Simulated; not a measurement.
# Foreign atoms in SiC: formation energies and levels

Foreign atoms in SiC (P6₃mc): Cl on a C site (Cl_C); P on a C site (P_C); Se on a C site (Se_C); I on a C site (I_C); F on a C site (F_C); B on a C site (B_C). All were run with r²SCAN. Each line is the lowest formation energy of one defect, its slope the charge, its dots the transition levels. Chemical potentials are those of the pure elements.

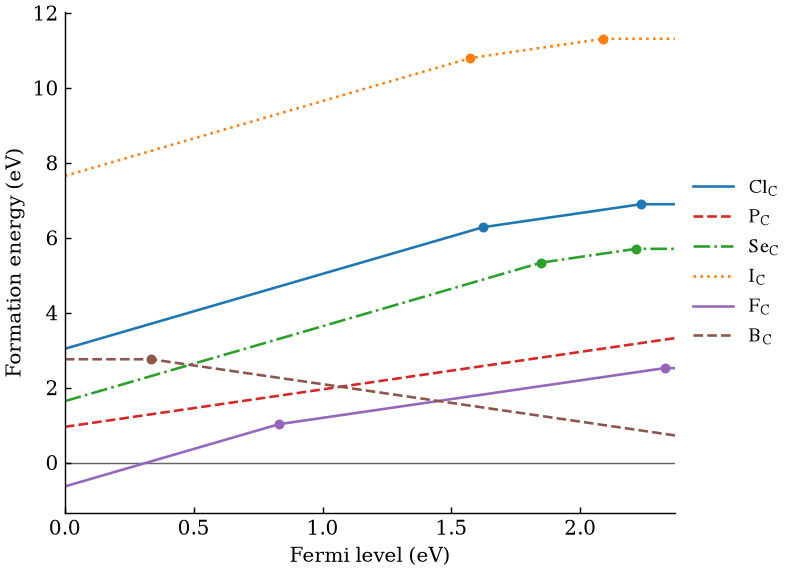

P_C is a donor for every position of the Fermi level in the gap. B_C is an acceptor with its level in the gap, 0.34 eV above the valence edge. F_C, Cl_C, Se_C and I_C are donors with their level in the gap; F_C has the shallowest, 0.04 eV below the conduction edge.

| defect | charge states | transition levels above the valence edge (eV) |
| --- | --- | --- |
| Cl_C | +2 to −1 | +2/+1 at 1.62 and +1/0 at 2.24 |
| P_C | +1 to 0 | none, +1 throughout |
| Se_C | +2 to 0 | +2/+1 at 1.85 and +1/0 at 2.22 |
| I_C | +2 to 0 | +2/+1 at 1.57 and +1/0 at 2.09 |
| F_C | +2 to −1 | +2/+1 at 0.83 and +1/0 at 2.33 |
| B_C | 0 to −1 | 0/−1 at 0.34 |

Charged states carry finite-size corrections of up to 1.31 eV. Levels within about 0.2 eV of a band edge can't be told from shallow ones in a cell of 108 atoms. The gap is 2.37 eV in r²SCAN, as a rule still less than the measured one. Compounds of the foreign elements can set lower chemical potentials, which raises each defect's energy by an amount of its own and leaves its levels alone; so compare slopes and levels rather than heights.

Values given without a source come from calculations.

Wall times in the study that this comes from, which may hold more runs than are used here, on shared hosts:

| run | level | formula | atoms | charge | k-mesh | cutoff | hardware | runs | wall time |
| --- | --- | --- | --- | --- | --- | --- | --- | --- | --- |
| relaxation of atoms | r2SCAN | Si54C53Cl; Si54PC53; Si54C53I | 108 | -1 to +1 | 1×1×1 | 500 eV | 4 threads of Intel Xeon 6975P-C (Granite Rapids) | 6 | 80 s to 4.3 min each |
| relaxation of atoms | r2SCAN, spin-polarised | Si54C53Cl; Si54PC53; Si54C53I | 108 | -1 to +2 | 1×1×1 | 500 eV | 4 threads of Intel Xeon 6975P-C (Granite Rapids) | 10 | 2.8 to 8.6 min each |
| relaxation of atoms and bands | r2SCAN | SiC | 12 | 0 | 3×3×1 | 500 eV | 4 threads of Intel Xeon 6975P-C (Granite Rapids) | 3 | 24 to 27 s each |
| SCF, from a saved state | r2SCAN | Si54C53Cl; Si54PC53; Si54C53I | 108 | -1 to +1 | 2×2×2 | 500 eV | 4 threads of Intel Xeon 6975P-C (Granite Rapids) | 6 | 74 s to 1.7 min each |
| SCF, from a saved state | r2SCAN, spin-polarised | Si54C53Cl; Si54PC53; Si54C53I | 108 | 0 | 2×2×2 | 500 eV | 4 threads of Intel Xeon 6975P-C (Granite Rapids) | 13 | 2.7 to 4.2 min each |
| SCF and fields at the nuclei, from a saved state | r2SCAN, spin-polarised | Si54C53Cl; Si54PC53; Si54C53I | 108 | -1 to +2 | 2×2×2 | 500 eV | 4 threads of Intel Xeon 6975P-C (Granite Rapids) | 10 | 2.8 to 3.9 min each |
| SCF and bands | r2SCAN | SiC | 12 | 0 | 6×6×2 | 500 eV | 4 threads of Intel Xeon 6975P-C (Granite Rapids) | 3 | 24 to 27 s each |
| place-levels (post-processing) | r2SCAN | Si54C53Cl; Si54PC53; Si54C53I | 108 | 0 | – | – | 4 threads of Intel Xeon 6975P-C (Granite Rapids) | 3 | 0.44 to 0.73 s each |
| relaxation of atoms | r2SCAN, spin-polarised | Si54C53Se; Si54BC53 | 108 | -1 to +1 | 1×1×1 | 500 eV | 4 threads of Intel Xeon Platinum 8259CL at 2.50GHz (Skylake/Cascade Lake) | 5 | 9.2 to 21 min each |
| relaxation of atoms | r2SCAN | Si54C53Se; Si54BC53 | 108 | -1 to +2 | 1×1×1 | 500 eV | 4 threads of Intel Xeon Platinum 8259CL at 2.50GHz (Skylake/Cascade Lake) | 4 | 3.2 to 10 min each |
| relaxation of atoms and bands | r2SCAN | SiC | 12 | 0 | 3×3×1 | 500 eV | 4 threads of Intel Xeon Platinum 8259CL at 2.50GHz (Skylake/Cascade Lake) | 2 | 65 to 80 s each |
| SCF and fields at the nuclei, from a saved state | r2SCAN, spin-polarised | Si54C53Se; Si54BC53 | 108 | -1 to +1 | 2×2×2 | 500 eV | 4 threads of Intel Xeon Platinum 8259CL at 2.50GHz (Skylake/Cascade Lake) | 5 | 9.4 to 13 min each |
| SCF, from a saved state | r2SCAN | Si54C53Se; Si54BC53 | 108 | -1 to +2 | 2×2×2 | 500 eV | 4 threads of Intel Xeon Platinum 8259CL at 2.50GHz (Skylake/Cascade Lake) | 7 | 3.5 to 4.1 min each |
| SCF and bands | r2SCAN | SiC | 12 | 0 | 6×6×2 | 500 eV | 4 threads of Intel Xeon Platinum 8259CL at 2.50GHz (Skylake/Cascade Lake) | 2 | 65 to 74 s each |
| place-levels (post-processing) | r2SCAN | Si54C53Se; Si54BC53 | 108 | 0 | – | – | 4 threads of Intel Xeon Platinum 8259CL at 2.50GHz (Skylake/Cascade Lake) | 2 | 1 to 1.1 s each |
| relaxation of atoms | r2SCAN | Si54C53F | 108 | -1 to +1 | 1×1×1 | 500 eV | 4 threads of Arm Neoverse V1 | 2 | 7.2 to 14 min each |
| relaxation of atoms | r2SCAN, spin-polarised | Si54C53F | 108 | -1 to +2 | 1×1×1 | 500 eV | 4 threads of Arm Neoverse V1 | 3 | 16 to 38 min each |
| relaxation of atoms and bands | r2SCAN | SiC | 12 | 0 | 3×3×1 | 500 eV | 4 threads of Arm Neoverse V1 | 1 | 77 s |
| SCF, from a saved state | r2SCAN | Si54C53F | 108 | -1 to +1 | 2×2×2 | 500 eV | 4 threads of Arm Neoverse V1 | 2 | 4.1 to 4.3 min each |
| SCF, from a saved state | r2SCAN, spin-polarised | Si54C53F | 108 | 0 | 2×2×2 | 500 eV | 4 threads of Arm Neoverse V1 | 4 | 10 to 11 min each |
| SCF and fields at the nuclei, from a saved state | r2SCAN, spin-polarised | Si54C53F | 108 | -1 to +2 | 2×2×2 | 500 eV | 4 threads of Arm Neoverse V1 | 3 | 9.5 to 11 min each |
| SCF and bands | r2SCAN | SiC | 12 | 0 | 6×6×2 | 500 eV | 4 threads of Arm Neoverse V1 | 1 | 77 s |
| place-levels (post-processing) | r2SCAN | Si54C53F | 108 | 0 | – | – | 4 threads of Arm Neoverse V1 | 1 | 0.86 s |
| SCF, from a saved state | r2SCAN, spin-polarised | Si54BC53 | 108 | 0 | 2×2×2 | 500 eV | 4 threads of Intel Xeon Platinum 8259CL at 2.50GHz (Skylake/Cascade Lake) | 3 | 8.5 to 14 min each |

Each time is that of one step. Some steps read the files of earlier runs, which need not all be listed here.
